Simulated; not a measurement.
## Run report: Hf₂Bi, geometry relaxation (part 1 of 2)

- system: Hf₂Bi (P4₂/mnm, 6 atoms in the cell)
- method: DFT PBEsol, scalar-relativistic, plane waves, PAW, no spin polarisation

The structure was made by swapping elements on the sites of another compound; it need not be a known phase. It belongs to a series of runs on one base structure; here: N -> Bi on all its sites, cell and atoms relaxed. Figures and captions count atoms from 1; the log counts them from 0 in places.

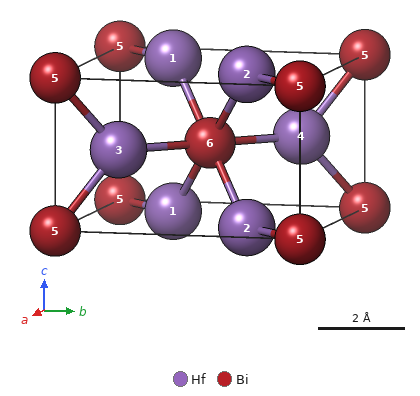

Figure 1. The structure as given in the input (ball-and-stick view of the cell of the calculation, seen slightly off an axis; atoms are numbered from 1 in the order of the input). An atom can appear more than once, as a periodic image. Near neighbours in the periodic cell (some may lie outside the picture): Hf has 3 Bi at 2.48 to 2.50 Å; Bi has 6 Hf at 2.48 to 2.50 Å.

## Key numbers

```tsv
quantity	value
outcome	converged
space group (tolerance 0.01 Å)	P4₂/mnm (136)
electrons treated	134
free energy	−86870.2555 eV
Fermi energy	14.171 eV
gap on the k-point mesh	none (metallic)
pressure	0.38 GPa
final volume	172.97 Å³
largest force (length of the vector) at the end	under 0.001 eV/Å
final cell	a = 6.558 Å, b = 6.558 Å, c = 4.022 Å, α = 90.00°, β = 90.00°, γ = 90.00°
hardware	1 thread of Arm Neoverse V1, 24 GiB of memory available, shared host
wall time	2.1 min
peak memory	0.58 GiB
```

Spin–orbit coupling is left out, which matters for Bi and Hf.

## The input
```yaml
crystal:
  lattice:
    - [5.9435855901, 0.0, 0.0]
    - [0.0, 5.9435855901, 0.0]
    - [0.0, 0.0, 3.6224111537]
  atoms:
    - { symbol: Hf, position: [0.2954633019, 0.2954633019, 0.0] }
    - { symbol: Hf, position: [0.7045366981, 0.7045366981, 0.0] }
    - { symbol: Hf, position: [0.7954633019, 0.2045366981, 0.5] }
    - { symbol: Hf, position: [0.2045366981, 0.7954633019, 0.5] }
    - { symbol: Bi, position: [0.0, 0.0, 0.0] }
    - { symbol: Bi, position: [0.5, 0.5, 0.5] }
basis:
  ecutwfc: 420
kpoints:
  mp_grid: { grid: [4, 4, 6] }
hamiltonian:
  xc: pbesol
scf:
  occupations: { method: gaussian, width: 0.1 }
output:
  forces: true
  stress: true
  eigenvalues: true
relax:
  adjacent_minimum: "off"
  f_tol: 0.05
  max_steps: 60
  cell: { stress_tol: 0.5 }
```

Command:
```bash
dft run input.yaml --threads 1 --pin off --max-ram 2560MiB --backend cpu --events-out ev --progress --plain --runs-dir out
```

## Log
```
Engine: dft, aarch64-unknown-linux-gnu
Pseudopotentials: kind: paw
Pseudopotential: Hf, paw, valence charge 26, recommended cutoff 420 eV (normal), Hf.paw
Pseudopotential: Bi, paw, valence charge 15, recommended cutoff 420 eV (normal), Bi.paw
Functional definition: PBEsol
  exchange = pbesol_x
  correlation = pbesol_c
Crystal: 6 atoms, lattice volume = 127.966 Å³
Basis set: ecut = 420 eV, 2485 PW (Γ), exchange–correlation on 80×80×50 points (8 copies of the dense FFT grid, shifted against one another)
Bands: 81, of which v1, the nominal top of the filled ones, is band 67 counted from 1 (66 counted from 0)
Symmetry: 16 space group operations
Space group: P42/mnm (ITA 136), of the structure as read, at distance tolerance 5.0e-5 Å
k-points: 24 of 96
Non-local potential: Hf, projectors of the file, l = 0: 3, l = 1: 2, l = 2: 2, l = 3: 3
Non-local potential: Bi, projectors of the file, l = 0: 2, l = 1: 2, l = 2: 2, l = 3: 2
PAW form: soft (Blöchl's): semilocal exchange-correlation on the pseudo side does not see the compensation charge
PAW frozen core: Hf, regenerated for the run's functional, and the local potential with it (the file was generated under x = pbe(κ = 0.804, μ = 0.2195149727645171), c = pbe(β = 0.06672455060314922))
PAW frozen core: Bi, regenerated for the run's functional, and the local potential with it (the file was generated under x = pbe(κ = 0.804, μ = 0.2195149727645171), c = pbe(β = 0.06672455060314922))
PAW one-centre angular grid: Hf, 590 points (default); XC on 64 Gauss nodes
PAW one-centre angular grid: Bi, 590 points (default); XC on 64 Gauss nodes
Initial density: superposition of atomic densities (neutral atoms: chi_scale 0, normalization atom), corrected by the library's trained network
Initial wavefunctions: pseudopotential atomic-orbital guess
Functional: x = pbesol(κ = 0.804, μ = 0.12345679012345678), c = pbesol(β = 0.046)
SCF iter   1: F=—  HF=-86864.703222 eV  |F-HF|=—  |Δ(HF+E_count)|=         —  Δρ=5.68e-3  dr2=3.27e-2  ethr=1.77e-3  ⟨swp⟩=5.5  Hψ=6419  notcnv=0  defer=39
preconditioner: auto → Kerker (q_TF=auto, 2.749 Å⁻¹)  [metal: Δε(μ)=0.066 eV  Ē_g=18.723 eV  σ=0.100 eV  W_gap=0.36  n_scr=46 (ndim 8)  ℏωp=36.8 eV  f_vac=0.000  D(μ)=3.66/eV (n_scr^D=22)]
SCF iter   2: F=—  HF=-86864.703884 eV  |F-HF|=—  |Δ(HF+E_count)|=   6.62e-4  Δρ=3.69e-3  dr2=1.71e-2  ethr=2.44e-5  ⟨swp⟩=2.0  Hψ=2973  notcnv=0  defer=43
SCF iter   3: F=—  HF=-86864.701005 eV  |F-HF|=—  |Δ(HF+E_count)|=   2.88e-3  Δρ=7.14e-4  dr2=1.30e-3  ethr=1.28e-5  ⟨swp⟩=2.0  Hψ=2450  notcnv=0  defer=43
SCF iter   4: F=—  HF=-86864.700741 eV  |F-HF|=—  |Δ(HF+E_count)|=   2.64e-4  Δρ=2.71e-4  dr2=2.27e-4  ethr=9.69e-7  ⟨swp⟩=2.0  Hψ=2774  notcnv=0  defer=43
SCF iter   5: F=—  HF=-86864.700658 eV  |F-HF|=—  |Δ(HF+E_count)|=   8.30e-5  Δρ=1.70e-4  dr2=4.45e-5  ethr=1.69e-7  ⟨swp⟩=2.0  Hψ=3408  notcnv=0  defer=43
SCF iter   6: F=—  HF=-86864.700596 eV  |F-HF|=—  |Δ(HF+E_count)|=   6.21e-5  Δρ=7.20e-5  dr2=7.04e-6  ethr=3.32e-8  ⟨swp⟩=2.0  Hψ=3410  notcnv=0  defer=43
SCF iter   7: F=—  HF=-86864.700590 eV  |F-HF|=—  |Δ(HF+E_count)|=   6.11e-6  Δρ=1.80e-5  dr2=5.44e-7  ethr=5.25e-9  ⟨swp⟩=2.0  Hψ=3409  notcnv=0  defer=43
SCF iter   8: F=-86864.700590 eV  HF=-86864.700590 eV  |F-HF|=1.49e-8  |Δ(HF+E_count)|=   1.60e-7  Δρ=4.12e-6  dr2=2.44e-8  ethr=7.46e-11  ⟨swp⟩=9.9  Hψ=9272  notcnv=0
SCF 1 converged in 8 iterations: F = -86864.700590 eV  dr2 = 2.44e-8
  greatest PAW one-centre occupation: 0.998 electrons in one spin orbital (limit 2), on the Hf atom at site 3 (counted from 0), in its partial waves of l = 3
relax step   1: F+E_penalty+E_count = -86864.70058980 eV  Δ(F+E_penalty+E_count) = +0.000e0 eV  max|allowed force component| = 9.735e-1 eV/Å  Δτ_max = 0.0000 Å  P = +50.560 GPa  Ω = 127.966 Å³  (8 SCF iters, dr2 threshold 1.00e-7 eV, accepted)
Crystal: 6 atoms, lattice volume = 146.212 Å³
Basis set: ecut = 420 eV, 2841 PW (Γ), exchange–correlation on 80×80×50 points (8 copies of the dense FFT grid, shifted against one another)
Initial density: handed on by an earlier stage of this run
Initial wavefunctions: those handed on with the density
iter 1 solved again at ethr=1.32e-4 eV; its pass at ethr=3.10e-3 eV (dr2=1.77e-1 eV) is discarded
SCF iter   1: F=—  HF=-86868.759619 eV  |F-HF|=—  |Δ(HF+E_count)|=         —  Δρ=9.12e-3  dr2=1.80e-1  ethr=1.32e-4  ⟨swp⟩=1.8  Hψ=10700  notcnv=0
preconditioner: auto → Kerker (q_TF=auto, 2.689 Å⁻¹)  [metal: Δε(μ)=0.032 eV  Ē_g=18.482 eV  σ=0.100 eV  W_gap=0.18  n_scr=46 (ndim 8)  ℏωp=34.5 eV  f_vac=0.000  D(μ)=2.94/eV (n_scr^D=10)]
SCF iter   2: F=—  HF=-86868.715611 eV  |F-HF|=—  |Δ(HF+E_count)|=   4.40e-2  Δρ=5.68e-3  dr2=7.60e-2  ethr=1.32e-4  ⟨swp⟩=1.5  Hψ=2027  notcnv=0
SCF iter   3: F=—  HF=-86868.685600 eV  |F-HF|=—  |Δ(HF+E_count)|=   3.00e-2  Δρ=1.21e-3  dr2=2.33e-3  ethr=5.67e-5  ⟨swp⟩=2.0  Hψ=3771  notcnv=0
SCF iter   4: F=—  HF=-86868.683944 eV  |F-HF|=—  |Δ(HF+E_count)|=   1.66e-3  Δρ=5.60e-4  dr2=9.71e-4  ethr=1.74e-6  ⟨swp⟩=2.0  Hψ=3553  notcnv=0
SCF iter   5: F=—  HF=-86868.683776 eV  |F-HF|=—  |Δ(HF+E_count)|=   1.68e-4  Δρ=2.91e-4  dr2=3.51e-4  ethr=7.25e-7  ⟨swp⟩=2.0  Hψ=2905  notcnv=0
SCF iter   6: F=—  HF=-86868.683764 eV  |F-HF|=—  |Δ(HF+E_count)|=   1.21e-5  Δρ=7.98e-5  dr2=2.93e-5  ethr=2.62e-7  ⟨swp⟩=2.0  Hψ=2333  notcnv=0
SCF iter   7: F=—  HF=-86868.683756 eV  |F-HF|=—  |Δ(HF+E_count)|=   7.25e-6  Δρ=2.19e-5  dr2=1.82e-6  ethr=2.19e-8  ⟨swp⟩=2.0  Hψ=3115  notcnv=0
SCF iter   8: F=-86868.683755 eV  HF=-86868.683755 eV  |F-HF|=5.34e-8  |Δ(HF+E_count)|=   1.12e-6  Δρ=5.86e-6  dr2=6.77e-8  ethr=4.48e-10  ⟨swp⟩=7.3  Hψ=9993  notcnv=0
SCF 2 converged in 8 iterations: F = -86868.683755 eV  dr2 = 6.77e-8
  greatest PAW one-centre occupation: 0.998 electrons in one spin orbital (limit 2), on the Hf atom at site 1 (counted from 0), in its partial waves of l = 3
relax step   2: F+E_penalty+E_count = -86868.68375514 eV  Δ(F+E_penalty+E_count) = -3.983e0 eV  max|allowed force component| = 5.204e-2 eV/Å  Δτ_max = 0.0276 Å  P = +21.248 GPa  Ω = 146.212 Å³  energy of the carried Pulay correction = -6.646e-3 eV  (8 SCF iters, dr2 threshold 6.00e-7 eV, accepted)
Crystal: 6 atoms, lattice volume = 163.079 Å³
Basis set: ecut = 420 eV, 3185 PW (Γ), exchange–correlation on 80×80×50 points (8 copies of the dense FFT grid, shifted against one another)
iter 1 solved again at ethr=6.36e-5 eV; its pass at ethr=3.10e-3 eV (dr2=8.52e-2 eV) is discarded
SCF iter   1: F=—  HF=-86870.079361 eV  |F-HF|=—  |Δ(HF+E_count)|=         —  Δρ=5.97e-3  dr2=8.62e-2  ethr=6.36e-5  ⟨swp⟩=1.2  Hψ=10226  notcnv=0
preconditioner: auto → Kerker (q_TF=auto, 2.640 Å⁻¹)  [metal: Δε(μ)=0.097 eV  Ē_g=18.250 eV  σ=0.100 eV  W_gap=0.48  n_scr=46 (ndim 8)  ℏωp=32.6 eV  f_vac=0.000  D(μ)=2.62/eV (n_scr^D=10)]
SCF iter   2: F=—  HF=-86870.057994 eV  |F-HF|=—  |Δ(HF+E_count)|=   2.14e-2  Δρ=3.64e-3  dr2=3.29e-2  ethr=6.36e-5  ⟨swp⟩=2.0  Hψ=2198  notcnv=0
SCF iter   3: F=—  HF=-86870.045695 eV  |F-HF|=—  |Δ(HF+E_count)|=   1.23e-2  Δρ=8.26e-4  dr2=1.03e-3  ethr=2.45e-5  ⟨swp⟩=2.0  Hψ=3556  notcnv=0
SCF iter   4: F=—  HF=-86870.044342 eV  |F-HF|=—  |Δ(HF+E_count)|=   1.35e-3  Δρ=3.29e-4  dr2=2.42e-4  ethr=7.72e-7  ⟨swp⟩=3.0  Hψ=4793  notcnv=0
SCF iter   5: F=—  HF=-86870.044382 eV  |F-HF|=—  |Δ(HF+E_count)|=   4.08e-5  Δρ=1.39e-4  dr2=7.05e-5  ethr=1.81e-7  ⟨swp⟩=2.0  Hψ=3547  notcnv=0
SCF iter   6: F=—  HF=-86870.044361 eV  |F-HF|=—  |Δ(HF+E_count)|=   2.15e-5  Δρ=5.11e-5  dr2=1.16e-5  ethr=5.26e-8  ⟨swp⟩=2.0  Hψ=2884  notcnv=0
SCF iter   7: F=—  HF=-86870.044358 eV  |F-HF|=—  |Δ(HF+E_count)|=   2.86e-6  Δρ=1.60e-5  dr2=1.08e-6  ethr=8.69e-9  ⟨swp⟩=2.0  Hψ=3118  notcnv=0
SCF iter   8: F=-86870.044357 eV  HF=-86870.044357 eV  |F-HF|=2.53e-8  |Δ(HF+E_count)|=   8.13e-7  Δρ=4.30e-6  dr2=4.14e-8  ethr=4.48e-10  ⟨swp⟩=6.9  Hψ=8879  notcnv=0
SCF 3 converged in 8 iterations: F = -86870.044357 eV  dr2 = 4.14e-8
relax step   3: F+E_penalty+E_count = -86870.04435722 eV  Δ(F+E_penalty+E_count) = -1.361e0 eV  max|allowed force component| = 4.274e-2 eV/Å  Δτ_max = 0.0001 Å  P = +5.966 GPa  Ω = 163.079 Å³  energy of the carried Pulay correction = -1.205e-2 eV  (8 SCF iters, dr2 threshold 6.00e-7 eV, accepted)
Crystal: 6 atoms, lattice volume = 170.778 Å³
Basis set: ecut = 420 eV, 3329 PW (Γ), exchange–correlation on 80×80×50 points (8 copies of the dense FFT grid, shifted against one another)
iter 1 solved again at ethr=8.36e-6 eV; its pass at ethr=3.10e-3 eV (dr2=1.12e-2 eV) is discarded
SCF iter   1: F=—  HF=-86870.214329 eV  |F-HF|=—  |Δ(HF+E_count)|=         —  Δρ=2.31e-3  dr2=1.31e-2  ethr=8.36e-6  ⟨swp⟩=2.2  Hψ=10071  notcnv=0
preconditioner: auto → Resta (q_TF=auto, 2.620 Å⁻¹)  ε∞=4.1  [insulator: Δε(μ)=0.099 eV  Ē_g=18.144 eV  σ=0.100 eV  W_gap=0.51  n_scr=46 (ndim 8)  ℏωp=31.9 eV  f_vac=0.000  D(μ)=2.73/eV (n_scr^D=10)  ε∞_Penn≈4.1]
SCF iter   2: F=—  HF=-86870.210371 eV  |F-HF|=—  |Δ(HF+E_count)|=   3.96e-3  Δρ=1.22e-3  dr2=3.08e-3  ethr=8.36e-6  ⟨swp⟩=2.4  Hψ=3128  notcnv=0
SCF iter   3: F=—  HF=-86870.209248 eV  |F-HF|=—  |Δ(HF+E_count)|=   1.12e-3  Δρ=2.59e-4  dr2=1.25e-4  ethr=2.30e-6  ⟨swp⟩=2.0  Hψ=3556  notcnv=0
SCF iter   4: F=—  HF=-86870.209126 eV  |F-HF|=—  |Δ(HF+E_count)|=   1.22e-4  Δρ=1.01e-4  dr2=1.32e-5  ethr=9.35e-8  ⟨swp⟩=3.0  Hψ=4280  notcnv=0
SCF iter   5: F=—  HF=-86870.209124 eV  |F-HF|=—  |Δ(HF+E_count)|=   2.59e-6  Δρ=2.27e-5  dr2=9.30e-7  ethr=9.83e-9  ⟨swp⟩=2.0  Hψ=3459  notcnv=0
SCF iter   6: F=-86870.209124 eV  HF=-86870.209124 eV  |F-HF|=2.34e-8  |Δ(HF+E_count)|=   1.53e-7  Δρ=4.23e-6  dr2=4.22e-8  ethr=4.48e-10  ⟨swp⟩=6.6  Hψ=9004  notcnv=0
SCF 4 converged in 6 iterations: F = -86870.209124 eV  dr2 = 4.22e-8
relax step   4: F+E_penalty+E_count = -86870.20912355 eV  Δ(F+E_penalty+E_count) = -1.648e-1 eV  max|allowed force component| = 2.281e-2 eV/Å  Δτ_max = 0.0053 Å  P = +1.125 GPa  Ω = 170.778 Å³  energy of the carried Pulay correction = -1.432e-2 eV  (6 SCF iters, dr2 threshold 6.00e-7 eV, accepted)
Crystal: 6 atoms, lattice volume = 172.969 Å³
Basis set: ecut = 420 eV, 3377 PW (Γ), exchange–correlation on 80×80×50 points (8 copies of the dense FFT grid, shifted against one another)
iter 1 solved again at ethr=1.67e-6 eV; its pass at ethr=3.10e-3 eV (dr2=2.24e-3 eV) is discarded
SCF iter   1: F=—  HF=-86870.216210 eV  |F-HF|=—  |Δ(HF+E_count)|=         —  Δρ=7.31e-4  dr2=1.10e-3  ethr=1.67e-6  ⟨swp⟩=2.2  Hψ=9346  notcnv=0
preconditioner: auto → Resta (q_TF=auto, 2.615 Å⁻¹)  ε∞=4.9  [insulator: Δε(μ)=0.109 eV  Ē_g=14.506 eV  σ=0.100 eV  W_gap=0.56  n_scr=46 (ndim 8)  ℏωp=28.5 eV  f_vac=0.000  D(μ)=2.80/eV (n_scr^D=10)  ε∞_Penn≈4.9]
SCF iter   2: F=—  HF=-86870.215873 eV  |F-HF|=—  |Δ(HF+E_count)|=   3.37e-4  Δρ=3.93e-4  dr2=2.75e-4  ethr=8.20e-7  ⟨swp⟩=3.0  Hψ=3490  notcnv=0
SCF iter   3: F=—  HF=-86870.215849 eV  |F-HF|=—  |Δ(HF+E_count)|=   2.39e-5  Δρ=9.07e-5  dr2=1.65e-5  ethr=2.05e-7  ⟨swp⟩=2.0  Hψ=3550  notcnv=0
SCF iter   4: F=—  HF=-86870.215834 eV  |F-HF|=—  |Δ(HF+E_count)|=   1.55e-5  Δρ=2.86e-5  dr2=1.15e-6  ethr=1.23e-8  ⟨swp⟩=2.0  Hψ=3564  notcnv=0
iter 5 did not close the SCF: its close was put off for the readings that it lacked (scf_convergence_deferred on its scf_iter line)
SCF iter   5: F=-86870.215834 eV  HF=-86870.215834 eV  |F-HF|=4.04e-8  |Δ(HF+E_count)|=   1.86e-7  Δρ=6.87e-6  dr2=9.15e-8  ethr=8.60e-10  ⟨swp⟩=2.0  Hψ=3423  notcnv=0
SCF iter   6: F=-86870.215834 eV  HF=-86870.215834 eV  |F-HF|=3.04e-9  |Δ(HF+E_count)|=   1.19e-8  Δρ=1.30e-6  dr2=4.74e-9  ethr=6.83e-11  ⟨swp⟩=2.2  Hψ=7103  notcnv=0
SCF 5 converged in 6 iterations: F = -86870.215834 eV  dr2 = 4.74e-9
relax step   5: F+E_penalty+E_count = -86870.21583370 eV  Δ(F+E_penalty+E_count) = -6.710e-3 eV  max|allowed force component| = 8.251e-4 eV/Å  Δτ_max = 0.0050 Å  P = -0.076 GPa  Ω = 172.969 Å³  energy of the carried Pulay correction = -1.495e-2 eV  (6 SCF iters, dr2 threshold 6.00e-7 eV, accepted)
Basis set: ecut = 420 eV, 3377 PW (Γ), exchange–correlation on 90×90×54 points (8 copies of the dense FFT grid, shifted against one another)
Initial wavefunctions: pseudopotential atomic-orbital guess (no wavefunctions were taken with the density)
iter 1 solved again at ethr=2.24e-7 eV; its pass at ethr=3.10e-3 eV (dr2=3.00e-4 eV) is discarded
SCF iter   1: F=—  HF=-86870.253896 eV  |F-HF|=—  |Δ(HF+E_count)|=         —  Δρ=1.42e-3  dr2=1.26e-4  ethr=2.24e-7  ⟨swp⟩=3.2  Hψ=11531  notcnv=0
preconditioner: auto → Resta (q_TF=auto, 2.615 Å⁻¹)  ε∞=4.9  [insulator: Δε(μ)=0.109 eV  Ē_g=14.501 eV  σ=0.100 eV  W_gap=0.56  n_scr=46 (ndim 8)  ℏωp=28.5 eV  f_vac=0.000  D(μ)=2.81/eV (n_scr^D=10)  ε∞_Penn≈4.9]
SCF iter   2: F=—  HF=-86870.254991 eV  |F-HF|=—  |Δ(HF+E_count)|=   1.09e-3  Δρ=8.17e-4  dr2=2.14e-4  ethr=9.44e-8  ⟨swp⟩=3.1  Hψ=4159  notcnv=0
SCF iter   3: F=—  HF=-86870.255295 eV  |F-HF|=—  |Δ(HF+E_count)|=   3.04e-4  Δρ=4.50e-4  dr2=3.45e-5  ethr=9.44e-8  ⟨swp⟩=2.0  Hψ=3556  notcnv=0
SCF iter   4: F=—  HF=-86870.255475 eV  |F-HF|=—  |Δ(HF+E_count)|=   1.80e-4  Δρ=1.08e-4  dr2=2.01e-6  ethr=2.58e-8  ⟨swp⟩=3.0  Hψ=3578  notcnv=0
SCF iter   5: F=—  HF=-86870.255480 eV  |F-HF|=—  |Δ(HF+E_count)|=   4.82e-6  Δρ=2.05e-5  dr2=4.86e-8  ethr=1.50e-9  ⟨swp⟩=2.0  Hψ=3556  notcnv=0
SCF iter   6: F=-86870.255480 eV  HF=-86870.255480 eV  |F-HF|=8.15e-9  |Δ(HF+E_count)|=   4.46e-7  Δρ=3.09e-6  dr2=2.18e-9  ethr=4.48e-12  ⟨swp⟩=3.2  Hψ=8832  notcnv=0
SCF 6 converged in 6 iterations: F = -86870.255480 eV  dr2 = 2.18e-9
relax step   6: F+E_penalty+E_count = -86870.25548024 eV  Δ(F+E_penalty+E_count) = -3.965e-2 eV  max|allowed force component| = 7.385e-5 eV/Å  Δτ_max = 0.0000 Å  P = +0.384 GPa  Ω = 172.969 Å³  stress off target by 4.20e-1 GPa  SCF on the basis re-selected at this cell (its energy is not comparable with the rows above)  (6 SCF iters)
```

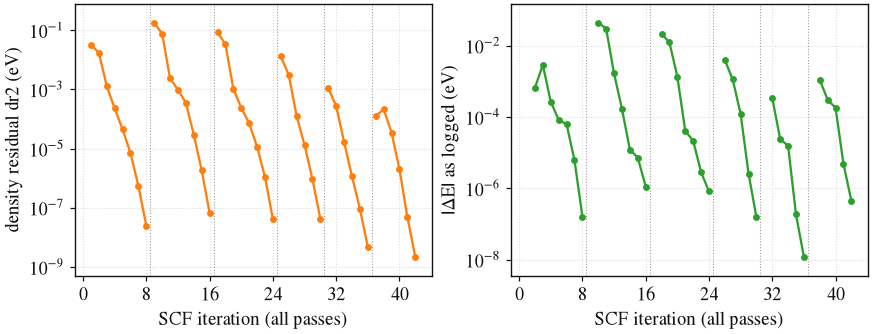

Figure 2. Convergence of the self-consistent field: density residual dr2 and size of the energy change against the SCF iteration. The dotted lines part the SCF passes of the relaxation: geometry steps, rejected trials and re-solves on a re-selected basis. The 6 passes take 6 to 8 iterations each, 42 in all.
